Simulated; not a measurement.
**One shape, several levels: H2S (hydrogen sulfide)**

Aim: a comparison of 6 runs (UHF/6-31G*, BLYP/3-21G, B2PLYP/6-31G*, UB3LYP/6-31G*, UMP2/6-31G*, BCCD(T)/6-31G*) of H2S (hydrogen sulfide). 

The results are computed with an electronic-structure code.

56 further runs of the same task are left out: 2 that didn't finish, 54 set aside as unsound or not needed.

**Experimental background.**

For the gas, Raman spectroscopy puts the symmetric stretch ν₁ at 2602 cm⁻¹ at room temperature, in a natural fluid inclusion that also holds CH₄, CO₂ and N₂ [3]. Infrared absorption of H₂S diluted in SF₆ has its characteristic peak at 2625 cm⁻¹ [2]. The first is assigned to ν₁ but lies roughly 10 cm⁻¹ below the value of the isolated molecule, as expected for a dense gas mixture. The second is a maximum within the rotational structure, not a band origin, and does not separate the symmetric from the antisymmetric stretch.

In ice at 10 K, H₂S formed from SO₂ and H atoms absorbs at 2559 cm⁻¹ [1]. A small band at 1860 cm⁻¹ in the deuterium experiment is assigned to the D–S stretch of solid D₂S [1]. Both belong to molecules with neighbours, which lower the stretching frequency, so the gas values suit a free-molecule calculation better. Harmonic S–H frequencies should be expected roughly 4% above the measured fundamentals.

Photofragment excitation of jet-cooled H₂S in argon gives a single rovibronic line, 0₀₀–1₁₀ (upper–lower), at 71877.7 cm⁻¹, and a feature dominated by 1₁₀–0₀₀ at 71916.5 cm⁻¹ [4]. The rotationless band origin lies between them. These lines test energy differences between specific levels, not a vertical excitation energy.

Sources

[1] "Chemical pathways of SO2 with hydrogen atoms on interstellar ice analogues" (2024, arXiv:2411.09129)
[2] "Electrochemical and Infrared Absorption Spectroscopy Detection of SF6 Decomposition Products" (2017, doi:10.3390/s17112627)
[3] "Phase transitions in natural C-O-H-N-S fluid inclusions - implications for gas mixtures and the behavior of solid H2S at low temperatures" (2021, doi:10.1038/s41467-021-27269-6)
[4] "Rotational and nuclear-spin level dependent photodissociation dynamics of H2S" (2021, doi:10.1038/s41467-021-24782-6)

The runs below aren't set against these values.

## Step 1: The system as given

H2S has 3 atoms, charge 0, and is taken as a singlet. SMILES: `S`. The H3–S1 distance was set to 2.682 Å, away from the relaxed value. At this shape a bond of the SMILES string is far longer than usual.

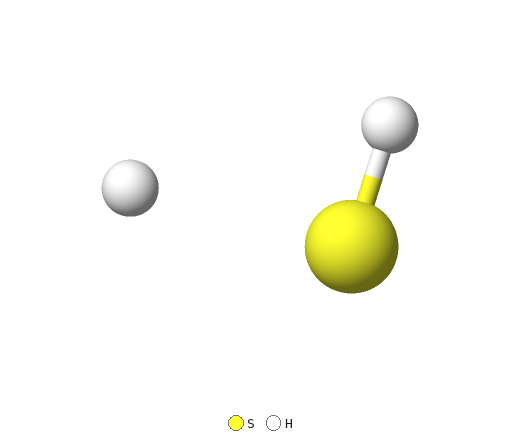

Viewed from a chosen angle; sulfur yellow, hydrogen white.

## Step 2: The energy at UHF/6-31G(d) (spherical functions) (run 1)

Input file input.yaml:

```yaml
crystal:
  periodic: [false, false, false]
  atoms:
    - {symbol: S, position_ang: [1.584373, 0.155889, 0.894084]}
    - {symbol: H, position_ang: [1.186773, 1.434189, 0.812584]}
    - {symbol: H, position_ang: [-0.593400, -0.717100, -0.406300]}
basis:
  gaussian: {orbitals: 6-31G_st_-spherical.json}
magnetization: {spin_polarized: true, initial_magnetization: 0}
hamiltonian: {xc: hf}
accuracy: high
```

The basis set 6-31G* is read from a file made from the Basis Set Exchange's data (not shown).

On the command line:

```console
$ dft run input.yaml --threads 1 --pin off --max-ram 2610MiB --events-out events.jsonl --progress --plain --runs-dir runs
```

The program printed:

```text
Warning: RAYON_NUM_THREADS=1 ignored (pool sized by the plan → 1); use --threads N
Functional definition: HF
  name "HF"
  exchange = exact_x
  correlation = 0
379 factors; integrals over basis functions are off by at most 2.9e-9 eV
mean field evaluation 1: about -10840.5834 eV, gradient 1.2e1 eV
mean field evaluation 2: about -10840.5847 eV, gradient 1.2e1 eV
mean field evaluation 4: about -10843.0229 eV, gradient 2.2e0 eV
mean field evaluation 8: about -10843.0712 eV, gradient 1.1e-4 eV
mean field evaluation 16: about -10843.0872 eV, gradient 5.1e-1 eV
mean field evaluation 32: about -10845.3849 eV, gradient 2.2e0 eV
mean field evaluation 64: about -10845.2530 eV, gradient 1.6e-1 eV
mean field evaluation 96: about -10843.0711 eV, gradient 7.3e-2 eV
mean field -10845.47289568 eV, -398.5637775906 hartree, gradient 1.5e-8 eV, S^2 0.940642; 7 other end points of the search recorded, 0 dependent functions left out
reference -10845.47289568 eV, -398.5637775906 hartree; 9, 9 occupied and 13, 13 virtual orbitals, 379 factors
Total energy: -10845.47289568 eV, -398.5637775906 hartree
```

Run time: 0.43 s. Hardware: 1 thread of Arm Neoverse V1, shared host.

## Step 3: The energy at BLYP/3-21G (run 2)

Input file job.yaml:

```yaml
crystal:
  periodic: [false, false, false]
  atoms:
    - {symbol: S, position_ang: [1.584373, 0.155889, 0.894084]}
    - {symbol: H, position_ang: [1.186773, 1.434189, 0.812584]}
    - {symbol: H, position_ang: [-0.593400, -0.717100, -0.406300]}
basis:
  gaussian:
    orbitals: 3-21G.json
hamiltonian:
  xc: {name: BLYP}
accuracy: high
```

The basis set 3-21G is read from a file made from the Basis Set Exchange's data (not shown).

On the command line:

```console
$ dft run job.yaml --threads 1 --pin off --max-ram 2610MiB --events-out events.jsonl --progress --plain --runs-dir runs
```

The program printed:

```text
Warning: RAYON_NUM_THREADS=1 ignored (pool sized by the plan → 1); use --threads N
Functional definition: BLYP
  name "BLYP"
  parameter beta = 0.0042
  parameter a = 0.04918
  parameter b = 0.132
  parameter c = 0.2533
  parameter d = 0.349
  exchange = b88_x(beta = beta)
  correlation = lyp_c(a = a, b = b, c = c, d = d)
309 factors; integrals over basis functions are off by at most 4.3e-9 eV
mean field evaluation 1: about -10806.3507 eV, gradient 2.5e1 eV
mean field evaluation 2: about -10792.1224 eV, gradient 5.0e1 eV
mean field evaluation 4: about -10809.4324 eV, gradient 8.2e0 eV
mean field evaluation 8: about -10809.8779 eV, gradient 2.1e-1 eV
mean field evaluation 16: about -10809.8715 eV, gradient 2.8e-4 eV
mean field -10809.87145248 eV, -397.2554486847 hartree, gradient 1.6e-8 eV, S^2 0.000000; 0 other end points of the search recorded, 0 dependent functions left out
reference -10809.87148676 eV, -397.2554499444 hartree; 9, 9 occupied and 8, 8 virtual orbitals, 309 factors
Total energy: -10809.87148676 eV, -397.2554499444 hartree
```

It took 0.57 s on 1 thread of Arm Neoverse V1, shared host.

Runs 3 to 4 aren't shown in full; the table further down has their settings and results.

## Step 4: The energy at UMP2/6-31G(d) (spherical functions) (run 5)

Input file job.yaml:

```yaml
basis:
  gaussian: {orbitals: 6-31G_st_-spherical.json}
crystal:
  periodic: [false, false, false]
  atoms:
    - {symbol: S, position_ang: [1.584373, 0.155889, 0.894084]}
    - {symbol: H, position_ang: [1.186773, 1.434189, 0.812584]}
    - {symbol: H, position_ang: [-0.593400, -0.717100, -0.406300]}
magnetization: {spin_polarized: true, initial_magnetization: 0}
correlation: {method: mp2, frozen_orbitals: {H: 0, S: 5}}
accuracy: high
```

The basis set 6-31G* is read from a file made from the Basis Set Exchange's data (not shown).

On the command line:

```console
$ dft run job.yaml --threads 1 --pin off --max-ram 2610MiB --events-out events.jsonl --progress --plain --runs-dir runs
```

The program printed, shortened:

```text
Warning: RAYON_NUM_THREADS=1 ignored (pool sized by the plan → 1); use --threads N
Functional definition: HF
  name "HF"
[...]
379 factors; integrals over basis functions are off by at most 2.9e-9 eV
[...]
mean field -10845.47289568 eV, -398.5637775906 hartree, gradient 1.5e-8 eV, S^2 0.940642; 13 other end points of the search recorded, 0 dependent functions left out
5 core orbitals not correlated: weight in the atoms' cores, before any rotation towards them, 1.000 or more for the frozen orbitals, at most 0.000 for the correlated occupied ones
reference -10845.47289568 eV, -398.5637775906 hartree; 4, 4 occupied and 13, 13 virtual orbitals, 379 factors
second order -2.65348009 eV of doubles, -0.00000000 eV of singles
Total energy: -10848.12637577 eV, -398.6612911852 hartree
```

Run time: 0.53 s. Hardware: 1 thread of Arm Neoverse V1, shared host.

## Step 5: The energy at BCCD(T)/6-31G(d) (spherical functions) (run 6)

input.yaml: that of step 2 with these lines changed.

```diff
@@ -8,4 +8,4 @@
   gaussian: {orbitals: 6-31G_st_-spherical.json}
-magnetization: {spin_polarized: true, initial_magnetization: 0}
-hamiltonian: {xc: hf}
+correlation: {method: bccd_t, frozen_orbitals: {H: 0, S: 5}}
 accuracy: high
+scf: {omitted_lower_state_checks: [cluster_reference, increment]}
```

The basis set 6-31G* is read from a file made from the Basis Set Exchange's data (not shown).

On the command line:

```console
$ dft run input.yaml --threads 1 --pin off --max-ram 2610MiB --events-out events.jsonl --progress --plain --runs-dir runs
```

The program printed, shortened:

```text
Warning: RAYON_NUM_THREADS=1 ignored (pool sized by the plan → 1); use --threads N
Functional definition: HF
  name "HF"
[...]
379 factors; integrals over basis functions are off by at most 2.9e-9 eV
[...]
mean field -10843.07117315 eV, -398.4755159155 hartree, gradient 1.1e-8 eV, S^2 0.000000; 0 other end points of the search recorded, 0 dependent functions left out; unrestricted orbitals would lower it
5 core orbitals not correlated: weight in the atoms' cores, before any rotation towards them, 1.000 or more for the frozen orbitals, at most 0.000 for the correlated occupied ones
reference -10843.07117315 eV, -398.4755159155 hartree; 4, 4 occupied and 13, 13 virtual orbitals, 379 factors
second order -4.20803797 eV of doubles, -0.00000000 eV of singles
cycle   1  -4.51960822 eV  change    -1.0e0 eV  update   1.2e-1
[...]
cycle  24  -5.61384511 eV  change   3.3e-10 eV  update  4.0e-10
perturbative correction -0.32195172 eV, -0.0118315076 hartree
WARN: these amplitudes may be one of several solutions (largest doubles amplitude 0.51, level shift 4.04 eV)
Total energy: -10849.00696998 eV, -398.6936524257 hartree
Checks for a lower state left out: cluster_reference, increment
```

Run time: 0.42 s. Hardware: 1 thread of Arm Neoverse V1, shared host.

## Step 6: The series

```csv
run,level,frozen core orbitals,energy (Eh),wall time
1,UHF/6-31G* (spherical functions),–,-398.563778,0.43 s
2,BLYP/3-21G,–,-397.255450,0.57 s
3,B2PLYP/6-31G* (spherical functions),5,-399.057105,1 s
4,UB3LYP/6-31G* (spherical functions),–,-399.249485,4.2 s
5,UMP2/6-31G* (spherical functions),5,-398.661291,0.53 s
6,BCCD(T)/6-31G* (spherical functions),5,-398.693652,0.42 s
```

## Step 7: Summary of results

| quantity | value |
| --- | --- |
| run 6: total energy | -398.69365 Eh |
| run 6: correlation energy (5 core orbitals frozen) | -218.1 mEh |
| run 6: (T) correction | -11.83 mEh |

Below the UHF energy at the same shape and in the same basis (6-31G*): UMP2 -97.5 mEh; BCCD(T) -129.9 mEh. Some of these start from another determinant than that one, so these aren't their correlation energies. Totals of different functionals can't be ranked against each other. In runs 3, 6 the log says that unrestricted orbitals would lower the reference, so the values rest on an unstable closed-shell determinant (other closed-shell runs at this shape may share the fault). In runs 2, 3 a closed-shell determinant meets a far-stretched bond, which it describes badly. Spin contamination of the reference: run 1 ⟨S²⟩ = 0.94, run 5 ⟨S²⟩ = 0.94, run 4 ⟨S²⟩ = 0.75. Where it is this large, the reference is a mixture of spin states, and values that rest on it are in doubt. All runs together took 7.2 s, the longest 4.2 s.
